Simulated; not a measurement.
# Soft modes of K

K, cubic, space group Pm3̄m (No. 221), with a = 4.229 Å. The plot shows phonons computed with PBEsol by density-functional perturbation theory on 4 × 4 × 4 wavevectors, at the computed lattice constants.

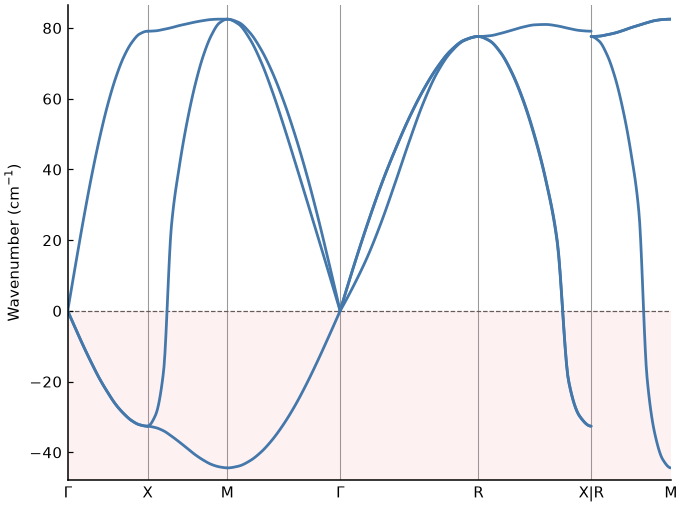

Imaginary frequencies are drawn below zero, as usual. Two branches dip below zero; the softest mode has 44.4i cm⁻¹, at M. A static lattice of this kind isn't a minimum of the energy with PBEsol: displacing the atoms along the softest mode lowers it. Interpolated over the whole Brillouin zone, roughly 23 % of the modes are imaginary.

K normally takes another structure (Im3̄m).

The underlying crystal structure is not the ambient form of K, or its cell was measured under non-ambient conditions.

Cost of the run (DFPT phonons, PBEsol, K, 1 atom, k-mesh 12×12×12, cutoff 420 eV, q-mesh 4×4×4): 97 s of wall time on 4 threads of Intel Xeon Platinum 8259CL at 2.50GHz (Skylake/Cascade Lake), shared host.
